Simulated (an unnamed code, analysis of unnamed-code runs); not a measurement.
# monolayer PbF4 with Cl_F-Lu_Pb, part 2 of 2

We look for the structure, spin, formation energy and gap states of neutral Cl_F-Lu_Pb in monolayer PbF4. Model: a cell of 45 host atoms with 1 F and 1 Pb taken out and 1 Cl and 1 Lu put in.

unnamed code; plane-wave PAW DFT, PBEsol and LDA; supercells relaxed in a periodic cell with vacuum, the primitive cell and the final single points with the Coulomb interaction cut along the normal.

So far, gap on the k-mesh (eV): step 4 (band edges against the vacuum level) 2.81.

**5. Relaxing the neutral defect**

Level of this step: plane-wave PAW DFT, PBEsol, fully periodic cell with vacuum; relaxation of a defect in a monolayer at fixed charge, a uniform background where charged; PAW set soft_1 (unnamed code).

Atoms start from random displacements, so no symmetry is imposed. The relaxation runs in a plain periodic cell, 18 Å high against 35 Å with the cut-off, with 14 Å between the perfect sheet and its image; that is cheaper, but a defect with a dipole feels the field of its images there. The electron count is odd, and the moment is held at 1 μB.

Input file q0_M1.relax/input.yaml:

```yaml
crystal:
  lattice:
    - [13.00248244, 0.0, 0.0]
    - [0.0, 13.00248244, 0.0]
    - [0.0, 0.0, 18.0]
  atoms:
    - { symbol: Pb, position: [0.0, 0.0, 0.5] }
    - { symbol: F, position: [0.0, 0.0, 0.39108748] }
    - { symbol: F, position: [0.0, 0.0, 0.60891252] }
    - { symbol: F, position: [0.16666667, 0.0, 0.5] }
    - { symbol: F, position: [0.0, 0.16666667, 0.5] }
    - { symbol: Pb, position: [0.0, 0.33333333, 0.5] }
    - { symbol: F, position: [0.0, 0.33333333, 0.39108748] }
    - { symbol: F, position: [0.0, 0.33333333, 0.60891252] }
    - { symbol: F, position: [0.16666667, 0.33333333, 0.5] }
    - { symbol: F, position: [0.0, 0.5, 0.5] }
    - { symbol: Pb, position: [0.0, 0.66666667, 0.5] }
    - { symbol: F, position: [0.0, 0.66666667, 0.39108748] }
    - { symbol: F, position: [0.0, 0.66666667, 0.60891252] }
    - { symbol: F, position: [0.16666667, 0.66666667, 0.5] }
    - { symbol: F, position: [0.0, 0.83333333, 0.5] }
    - { symbol: Pb, position: [0.33333333, 0.0, 0.5] }
    - { symbol: F, position: [0.33333333, 0.0, 0.39108748] }
    - { symbol: F, position: [0.33333333, 0.0, 0.60891252] }
    - { symbol: F, position: [0.5, 0.0, 0.5] }
    - { symbol: F, position: [0.33333333, 0.16666667, 0.5] }
    - { symbol: Pb, position: [0.33333333, 0.33333333, 0.5] }
    - { symbol: F, position: [0.33333333, 0.33333333, 0.39108748] }
    - { symbol: F, position: [0.33333333, 0.33333333, 0.60891252] }
    - { symbol: F, position: [0.5, 0.33333333, 0.5] }
    - { symbol: F, position: [0.33333333, 0.5, 0.5] }
    - { symbol: Pb, position: [0.33333333, 0.66666667, 0.5] }
    - { symbol: F, position: [0.33333333, 0.66666667, 0.39108748] }
    - { symbol: F, position: [0.33333333, 0.66666667, 0.60891252] }
    - { symbol: F, position: [0.5, 0.66666667, 0.5] }
    - { symbol: F, position: [0.33333333, 0.83333333, 0.5] }
    - { symbol: Pb, position: [0.66666667, 0.0, 0.5] }
    - { symbol: F, position: [0.66666667, 0.0, 0.39108748] }
    - { symbol: F, position: [0.66666667, 0.0, 0.60891252] }
    - { symbol: F, position: [0.83333333, 0.0, 0.5] }
    - { symbol: F, position: [0.66666667, 0.16666667, 0.5] }
    - { symbol: Pb, position: [0.66666667, 0.33333333, 0.5] }
    - { symbol: F, position: [0.66666667, 0.33333333, 0.39108748] }
    - { symbol: F, position: [0.66666667, 0.33333333, 0.60891252] }
    - { symbol: F, position: [0.83333333, 0.33333333, 0.5] }
    - { symbol: F, position: [0.66666667, 0.5, 0.5] }
    - { symbol: Lu, position: [0.66666667, 0.66666667, 0.5] }
    - { symbol: F, position: [0.66666667, 0.66666667, 0.39108748] }
    - { symbol: Cl, position: [0.66666667, 0.66666667, 0.60891252] }
    - { symbol: F, position: [0.83333333, 0.66666667, 0.5] }
    - { symbol: F, position: [0.66666667, 0.83333333, 0.5] }
basis:
  ecutwfc: 420
  xc_grid: 2
hamiltonian:
  xc: pbesol
  pseudopotentials: { kind: paw, paw: { folder: soft_1 }, xc_functional: pbe }
kpoints:
  mp_grid: { grid: [1, 1, 1] }
magnetization:
  spin_polarized: true
  initial_magnetization: 1
  spin_locking: { lock_magnetization: hard }
scf:
  occupations: { method: fixed }
  max_iter: 60
output:
  forces: true
relax:
  f_tol: 0.03
  max_steps: 80
  random_displacement: { amplitude: 0.05, seed: 7814 }
```

Started as:

```sh
$ dft run input.yaml --threads 32 --pin off --max-ram 84787MiB --backend cuda --events-out ev --progress --plain --runs-dir out --max-vram 78GiB
```

Numbers of over 12 decimals in the logs are rounded to 6 here.

Log:

```text
[... repeated set-up lines and file paths are left out, and long positions are rounded to six places ...]
[...]
Crystal: 45 atoms, lattice volume = 3043.162 Å³
Basis set: ecut = 420 eV, 59405 PW (Γ), exchange–correlation on 180×180×250 points (8 copies of the dense FFT grid, shifted against one another)
Bands: 240, of which v1, the nominal top of the filled ones, is band 195 counted from 1 (194 counted from 0)
Symmetry: 1 space group operations
k-points: 1
[...]
Starting moments: Σ|m| = 1 μB on 45 of 45 sites
[...]
SCF iter   1: F=—  HF=-137754.150019 eV  |F-HF|=—  |Δ(HF+E_count)|=         —  Δρ=2.83e-2 (↑2.56e-2 ↓2.83e-2)  dr2=7.98e1  dr2_m=7.89e-1  M=1.000 μB ∫|m|=1.106 μB  β_m=0.30  ethr=3.10e-3  ⟨swp⟩=4.0  Hψ=1858  notcnv=0  defer=84
[...]
spin=Collinear: Resta preconditioning applied to the charge; magnetization (m = ρ↑ − ρ↓) channel mixes plain (no charge-response kernel on spin).
SCF iter   2: F=—  HF=-137733.368199 eV  |F-HF|=—  |Δ(HF+E_count)|=    2.08e1  Δρ=1.35e-2 (↑1.16e-2 ↓1.35e-2)  dr2=1.04e1  dr2_m=4.44e-1  M=1.000 μB ∫|m|=1.144 μB  β_m=0.34  ethr=3.10e-3  ⟨swp⟩=3.5  Hψ=1040  notcnv=0  defer=85
[...]
SCF iter  13: F=-137730.540723 eV  HF=-137730.540723 eV  |F-HF|=3.04e-7  |Δ(HF+E_count)|=   3.04e-7  Δρ=2.44e-6 (↑2.43e-6 ↓2.44e-6)  dr2=3.63e-7  dr2_m=4.35e-8  M=1.000 μB ∫|m|=1.071 μB  ethr=8.05e-11  ⟨swp⟩=4.5  Hψ=1474  notcnv=0
SCF 1 converged in 13 iterations: F = -137730.540723 eV  dr2 = 3.63e-7
[...]
relax step   1: F+E_penalty+E_count = -137730.54072312 eV  Δ(F+E_penalty+E_count) = +0.000e0 eV  max|allowed force component| = 1.311e1 eV/Å  Δτ_max = 0.0000 Å  (13 SCF iters, dr2 threshold 2.25e-5 eV, accepted)
[...]
relax step   4: F+E_penalty+E_count = -137733.78554907 eV  Δ(F+E_penalty+E_count) = -2.666e-1 eV  max|allowed force component| = 1.102e0 eV/Å  Δτ_max = 0.1942 Å  (15 SCF iters, dr2 threshold 1.00e-4 eV, accepted)
relax step   7: F+E_penalty+E_count = -137733.96387281 eV  Δ(F+E_penalty+E_count) = -3.343e-2 eV  max|allowed force component| = 1.819e-1 eV/Å  Δτ_max = 0.1959 Å  (11 SCF iters, dr2 threshold 2.21e-5 eV, accepted)
relax step  10: F+E_penalty+E_count = -137733.98967305 eV  Δ(F+E_penalty+E_count) = -6.805e-3 eV  max|allowed force component| = 9.239e-2 eV/Å  Δτ_max = 0.0676 Å  (8 SCF iters, dr2 threshold 1.12e-5 eV, accepted)
relax step  13: F+E_penalty+E_count = -137733.99590987 eV  Δ(F+E_penalty+E_count) = -2.740e-3 eV  max|allowed force component| = 7.002e-2 eV/Å  Δτ_max = 0.1171 Å  (12 SCF iters, accepted)
[...]
relax step  16: F+E_penalty+E_count = -137734.00480917 eV  Δ(F+E_penalty+E_count) = -1.893e-3 eV  max|allowed force component| = 2.059e-2 eV/Å  Δτ_max = 0.0296 Å  (7 SCF iters, dr2 threshold 2.55e-6 eV, accepted)
[...]
SCF converged after 4 iterations
[...]
[... 2 atoms left out ...]
  atom  33  F     -0.00164338     0.00239782    -0.00813460
  [... 4 atoms left out ...]
  atom  38  F     -0.00323860    -0.00234502     0.00082630
  [... 1 atom left out ...]
  atom  40  F     -0.00661878     0.00142721     0.00467939
  atom  41  Lu     0.01121739     0.00962539     0.02067875
  atom  42  F     -0.00442026     0.00083670    -0.01879282
  atom  43  Cl    -0.00022022    -0.00112058     0.00406364
  atom  44  F      0.00765456     0.00278946    -0.00583500
  atom  45  F     -0.00036385    -0.00668355     0.00214116
  max |Σ_I F_I| component: 4.50e-5 eV/Å
--- Relaxed structure (17 steps of the walk, 17 accepted, 0 SCFs on fresh bases) ---
  F+E_penalty+E_count = -137734.00480925 eV   max|allowed force component| = 2.068e-2 eV/Å
  atoms:
    - { symbol: Pb, position: [0.001594, 0.000522, 0.496661] }
    - { symbol: F, position: [0.022412, -0.015473, 0.389433] }
    [... 10 atoms left out ...]
    - { symbol: F, position: [-0.008766, 0.666451, 0.616531] }
    [... 15 atoms left out ...]
    - { symbol: F, position: [0.504346, 0.666934, 0.512001] }
    [... 3 atoms left out ...]
    - { symbol: F, position: [0.681400, -0.001351, 0.599988] }
    [... 4 atoms left out ...]
    - { symbol: F, position: [0.679151, 0.335237, 0.599541] }
    [... 1 atom left out ...]
    - { symbol: F, position: [0.670955, 0.501551, 0.491769] }
    - { symbol: Lu, position: [0.669215, 0.666748, 0.479903] }
    - { symbol: F, position: [0.654576, 0.666954, 0.373329] }
    - { symbol: Cl, position: [0.601865, 0.666495, 0.627171] }
    - { symbol: F, position: [0.830726, 0.666645, 0.501997] }
    - { symbol: F, position: [0.670867, 0.831961, 0.492365] }
```

Elapsed: 20 s, on 1 × NVIDIA GB200 with 32 threads of Arm Neoverse V2, shared host; peak memory 1.5 GiB.

In the next tables energies count from the displaced start, and moves from the positions in the input.

Relaxation path:

| step | energy less that of the first step (eV) | largest force component (eV/Å) |
| --- | --- | --- |
| 1 | 0.0000 | 13.1106 |
| 2 | -2.6191 | 2.9216 |
| 3 | -2.9782 | 2.0273 |
| 4 | -3.2448 | 1.1020 |
| 5 | -3.3434 | 0.6843 |
| 6 | -3.3897 | 0.3188 |
| 7 | -3.4231 | 0.1819 |
| 8 | -3.4409 | 0.1351 |
| 9 | -3.4421 | 0.1425 |
| 10 | -3.4489 | 0.0924 |
| 11 | -3.4509 | 0.0337 |
| 12 | -3.4524 | 0.0147 |
| 13 | -3.4552 | 0.0700 |
| 14 | -3.4576 | 0.0494 |
| 15 | -3.4622 | 0.0716 |
| 16 | -3.4641 | 0.0206 |
| 17 | -3.4641 | 0.0207 |

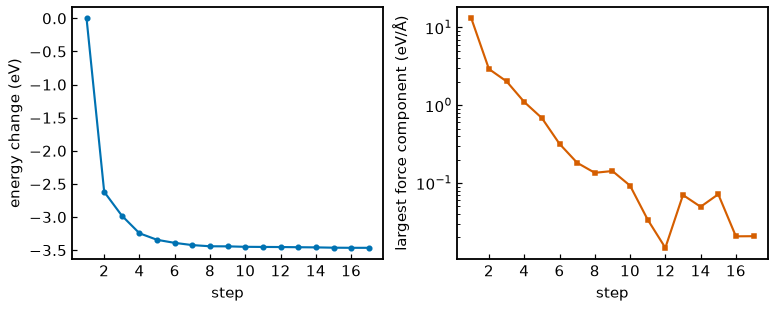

Energy and largest force along the relaxation.

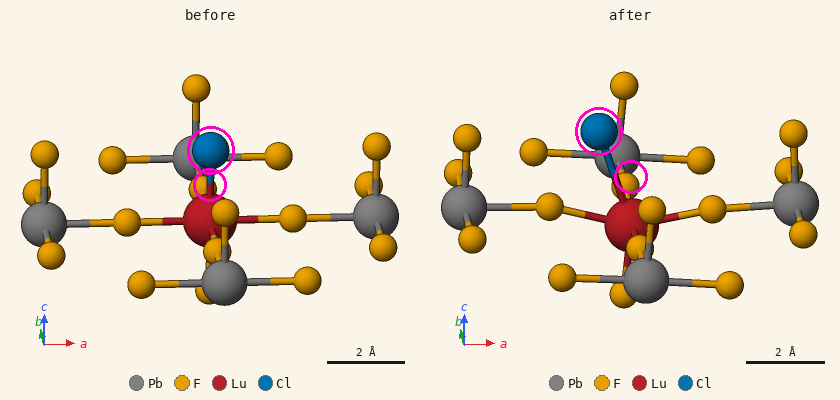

Before and after: the atoms that start within 5 Å of the centre. Cl43, which moves most, is ringed if it is among them. A ring with no atom in it marks the empty centre.

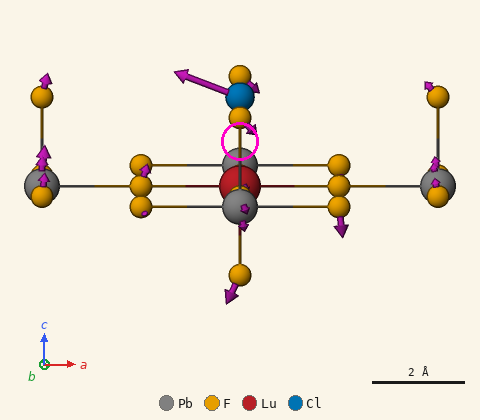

Displacements in the relaxation from the typed sites near the centre, exaggerated, the mean shift taken out; the longest in the cell stands for 0.90 Å. A ring marks the centre wherever it is empty.

The atoms that moved most (Å, from the sites as typed, ahead of the random displacement, the mean shift of all atoms taken out):

| atom | dx | dy | dz | length |
| --- | --- | --- | --- | --- |
| Cl43 | -0.838 | -0.004 | 0.323 | 0.898 |
| Lu41 | 0.037 | -0.001 | -0.367 | 0.369 |
| F34 | 0.041 | 0.022 | -0.361 | 0.364 |
| F2 | 0.296 | -0.203 | -0.035 | 0.360 |
| F42 | -0.153 | 0.002 | -0.325 | 0.359 |
| F39 | 0.041 | -0.021 | -0.342 | 0.345 |
| F7 | 0.274 | 0.198 | -0.045 | 0.341 |
| F30 | 0.031 | 0.000 | 0.335 | 0.337 |

The atoms nearest to the centre after the run:

| atom | distance (Å) |
| --- | --- |
| Lu41 | 1.346 |
| Cl43 | 1.554 |
| F29 | 2.246 |
| F44 | 2.334 |
| F45 | 2.425 |
| F40 | 2.428 |
| F42 | 3.268 |
| F13 | 4.365 |
| Pb11 | 4.383 |
| F38 | 4.387 |
| F33 | 4.397 |
| Pb26 | 4.400 |

With the common shift of the atoms taken out, the largest displacement is 0.90 Å, and the sheet with its defect is 0.65 Å thicker than the perfect one.

**6. Energies and states on the vacuum scale**

Single points with the cut-off give energies without the images along the normal, and levels against the vacuum; the images in the plane remain.

The cell differs from the one that the last finished run ended in (c 18.000 → 35.000 Å).

Input file q0_M1.point.pbesol/input.yaml:

```yaml
crystal:
  lattice:
    - [13.00248244, 0.0, 0.0]
    - [0.0, 13.00248244, 0.0]
    - [0.0, 0.0, 35.0]
  atoms:
    - { symbol: Pb, position: [0.00159446, 0.000522, 0.4982829] }
    - { symbol: F, position: [0.02241155, -0.01547297, 0.44313706] }
[... 26 atom lines left out ...]
    - { symbol: F, position: [0.50434561, 0.66693368, 0.50617206] }
[... 10 atom lines left out ...]
    - { symbol: F, position: [0.67095487, 0.50155119, 0.49576708] }
    - { symbol: Lu, position: [0.66921491, 0.66674807, 0.48966454] }
[... 1 atom line left out ...]
    - { symbol: Cl, position: [0.60186522, 0.66649526, 0.56540248] }
    - { symbol: F, position: [0.8307255, 0.66664519, 0.50102718] }
    - { symbol: F, position: [0.67086708, 0.83196114, 0.49607361] }
  periodic: [true, true, false]
basis:
  ecutwfc: 420
  xc_grid: 2
hamiltonian:
  xc: pbesol
  pseudopotentials: { kind: paw, paw: { folder: soft_1 }, xc_functional: pbe }
kpoints:
  mp_grid: { grid: [1, 1, 1] }
magnetization:
  spin_polarized: true
  initial_magnetization: 1
  spin_locking: { lock_magnetization: hard }
scf:
  occupations: { method: fixed }
  max_iter: 60
output:
  forces: true
  eigenvalues: true
  eigenstates: { localisation: true }
  populations: true
checkpoint:
  write: "../q0_M1.point.pbesol.run"
  compress: false
  write_wavefunctions: false
  write_every: 100000
```

Log:

```text
[...]
Crystal: 45 atoms, lattice volume = 5917.259 Å³
Basis set: ecut = 420 eV, 115677 PW (Γ), exchange–correlation on 180×180×480 points (8 copies of the dense FFT grid, shifted against one another)
Bands: 240, of which v1, the nominal top of the filled ones, is band 195 counted from 1 (194 counted from 0)
[...]
SCF iter   1: F=—  HF=-137757.135947 eV  |F-HF|=—  |Δ(HF+E_count)|=         —  Δρ=1.94e-2 (↑1.82e-2 ↓1.94e-2)  dr2=7.80e1  dr2_m=3.97e-1  M=1.000 μB ∫|m|=1.102 μB  β_m=0.30  ethr=3.10e-3  ⟨swp⟩=5.0  H [...]
[...]
SCF iter   2: F=—  HF=-137735.956855 eV  |F-HF|=—  |Δ(HF+E_count)|=    2.12e1  Δρ=8.52e-3 (↑8.10e-3 ↓8.52e-3)  dr2=8.08e0  dr2_m=2.12e-1  M=1.000 μB ∫|m|=1.100 μB  β_m=0.35  ethr=3.10e-3  ⟨swp⟩=3.0  H [...]
SCF iter   3: F=—  HF=-137734.298644 eV  |F-HF|=—  |Δ(HF+E_count)|=    1.66e0  Δρ=5.04e-3 (↑4.98e-3 ↓5.04e-3)  dr2=2.01e0  dr2_m=7.79e-2  M=1.000 μB ∫|m|=1.084 μB  β_m=0.51  ethr=2.08e-3  ⟨swp⟩=2.0  H [...]
[...]
SCF 1 converged in 15 iterations: F = -137734.003115 eV  dr2 = 1.55e-9
[...]
SCF converged after 15 iterations
[...]
--- Löwdin populations: 45 sites ---
[...]
spilling = 0.004463 (of n_electrons = 389.000000)
[...]
```

Wall time 5.3 s (1 × NVIDIA GB200 with 32 threads); peak memory 2.6 GiB; 29 s of CPU time.

With the cut-off the largest force on the relaxed structure is 0.038 eV/Å, so the structure stays at rest.

States next to the filling edge at the first k-point, on the run's own zero (eigenstates.tsv). The participation number counts the atoms that a state is spread over, of 45; bands count from 0.

| spin | band | energy (eV) | occupation | participation | largest share on | share |
| --- | --- | --- | --- | --- | --- | --- |
| down | 188 | -10.191 | 1.00 | 1.7 | Lu41 | 0.77 |
| down | 189 | -10.069 | 1.00 | 3.3 | Cl43 | 0.41 |
| down | 190 | -9.445 | 1.00 | 1.6 | F42 | 0.75 |
| down | 191 | -9.379 | 1.00 | 1.8 | F42 | 0.72 |
| down | 192 | -9.213 | 1.00 | 1.3 | Cl43 | 0.87 |
| down | 193 | -9.174 | 1.00 | 2.9 | Cl43 | 0.42 |
| down | 194 | -8.539 | 0.00 | 1.6 | Cl43 | 0.78 |
| down | 195 | -7.622 | 0.00 | 30.5 | Pb21 | 0.04 |
| down | 196 | -6.930 | 0.00 | 19.5 | Pb26 | 0.10 |
| down | 197 | -6.847 | 0.00 | 27.2 | Pb11 | 0.06 |
| down | 198 | -6.805 | 0.00 | 26.6 | Pb16 | 0.06 |
| up | 189 | -10.196 | 1.00 | 1.7 | Lu41 | 0.77 |
| up | 190 | -10.011 | 1.00 | 1.8 | Cl43 | 0.70 |
| up | 191 | -9.585 | 1.00 | 1.3 | Cl43 | 0.89 |
| up | 192 | -9.459 | 1.00 | 1.7 | F42 | 0.73 |
| up | 193 | -9.368 | 1.00 | 1.7 | F42 | 0.74 |
| up | 194 | -9.303 | 1.00 | 2.9 | F42 | 0.46 |
| up | 195 | -7.628 | 0.00 | 30.1 | Pb21 | 0.04 |
| up | 196 | -6.938 | 0.00 | 19.0 | Pb26 | 0.11 |
| up | 197 | -6.852 | 0.00 | 26.6 | Pb11 | 0.08 |
| up | 198 | -6.805 | 0.00 | 26.6 | Pb16 | 0.06 |
| up | 199 | -6.483 | 0.00 | 33.2 | Pb31 | 0.06 |

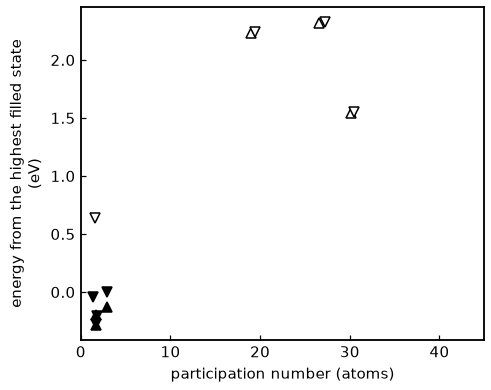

States next to the filling edge at the first k-point: energy against spread. Filled marks are occupied, open marks empty; triangles up and down are the spins.

Under PBEsol at the zone centre alone, the highest filled state is spin down, spread over 3 of 45 atoms, and the lowest empty one, 0.63 eV above it, is spin down, spread over 2 of 45 atoms.

The largest moments in the atoms' spheres: Cl43 0.62, F29 0.15, F42 0.01, F27 0.01, Lu41 0.01, F28 0.00 μB.

Formation energy from total energies, with F (F2 molecule), Cl (Cl2 molecule), Pb (fcc) and Lu (hcp) as references:

| total moment (μB) | formation energy (eV) |
| --- | --- |
| 1 | -4.79 |

At the limits that the elements set: -13.82 eV (F-rich) and -7.05 eV (Pb-rich); other compounds of these elements are not counted.

**7. The same structures under LDA**

LDA on the structures relaxed with PBEsol shows how much of the energy belongs to the functional at a fixed structure; lattice and atoms are not at rest under it.

q0_M1.point.lda/input.yaml, as its differences from q0_M1.point.pbesol/input.yaml of step 6:

```diff
@@ -22,3 +22,3 @@
 hamiltonian:
-  xc: pbesol
+  xc: lda
   pseudopotentials: { kind: paw, paw: { folder: soft_1 }, xc_functional: pbe }
@@ -36,6 +36,4 @@
   eigenvalues: true
-  eigenstates: { localisation: true }
-  populations: true
 checkpoint:
-  write: "../q0_M1.point.pbesol.run"
+  write: "../q0_M1.point.lda.run"
   compress: false
```

Log:

```text
[...]
Crystal: 45 atoms, lattice volume = 5917.259 Å³
Basis set: ecut = 420 eV, 115677 PW (Γ), exchange–correlation on 180×180×480 points (8 copies of the dense FFT grid, shifted against one another)
[...]
SCF iter   1: F=—  HF=-136159.000906 eV  |F-HF|=—  |Δ(HF+E_count)|=         —  Δρ=1.90e-2 (↑1.78e-2 ↓1.90e-2)  dr2=7.43e1  dr2_m=3.98e-1  M=1.000 μB ∫|m|=1.103 μB  β_m=0.30  ethr=3.10e-3  ⟨swp⟩=5.0  H [...]
[...]
SCF iter   2: F=—  HF=-136138.302376 eV  |F-HF|=—  |Δ(HF+E_count)|=    2.07e1  Δρ=8.33e-3 (↑7.92e-3 ↓8.33e-3)  dr2=7.48e0  dr2_m=2.11e-1  M=1.000 μB ∫|m|=1.098 μB  β_m=0.35  ethr=3.10e-3  ⟨swp⟩=3.0  H [...]
[...]
SCF iter   4: F=—  HF=-136136.177074 eV  |F-HF|=—  |Δ(HF+E_count)|=   2.20e-1  Δρ=3.09e-3 (↑2.86e-3 ↓3.09e-3)  dr2=1.45e0  dr2_m=1.40e-2  M=1.000 μB ∫|m|=1.070 μB  β_m=0.41  ethr=4.94e-4  ⟨swp⟩=3.0  H [...]
[...]
SCF 1 converged in 15 iterations: F = -136135.886550 eV  dr2 = 1.04e-9
[...]
SCF converged after 15 iterations
[...]
```

The job ended after 3.8 s (1 × NVIDIA GB200 with 32 threads; peak memory 2.5 GiB; 16 s of CPU time).

Formation energy from total energies, with F (F2 molecule), Cl (Cl2 molecule), Pb (fcc) and Lu (hcp) as references:

| total moment (μB) | formation energy (eV) |
| --- | --- |
| 1 | -4.71 |

At the limits that the elements set: -14.28 eV (F-rich) and -7.10 eV (Pb-rich); other compounds of these elements are not counted.

Against PBEsol the formation energy goes from -4.79 to -4.71 eV.

**8. What came out**

| Property | Result |
| --- | --- |
| valence top of the perfect sheet below vacuum | 10.55 eV |
| gap of the perfect sheet (PBEsol), on this mesh alone | 2.81 eV |
| largest displacement, common shift taken out | 0.90 Å |
| atoms nearest to the centre | Lu 1.35, Cl 1.55, F 2.25, F 2.33, F 2.42, F 2.43 Å |
| formation energy, elements as references (PBEsol) | -4.79 eV |
| formation energy, elements as references (LDA) | -4.71 eV |
| moment of the lowest state among those obtained | 1 μB |

In words: Under PBEsol the neutral defect costs -4.79 eV against the perfect sheet and the elements' reference phases, so it is downhill from them, with the moment held at 1 μB, the only one obtained. Across PBEsol and LDA the formation energy spans 0.08 eV on one structure. Limits: the images lie 13.0 Å apart in the plane; semilocal functionals make the gap too small and spread bound carriers; Kohn–Sham levels are not transition levels, and excitons, strong in sheets, are left out; spin–orbit coupling, which matters for the heavy atoms here, is left out; the binding of the gas molecule that sets a chemical potential is uncorrected; a free-standing sheet, no substrate.

[Logs are printed without paths, hosts, clocks, repeated set-up lines and the standing remarks that a program may print on its own settings, such as how far it seeks lower states.]

[Hosts, paths, dates, database ids (printed as entryN), source tags and the programs' standing remarks are cut or masked in the printed files.]

[Maps of the electrostatic potential energy from the unnamed code leave out the sawtooth potential of an applied field or a dipole correction, so their vacuum need not be flat.]
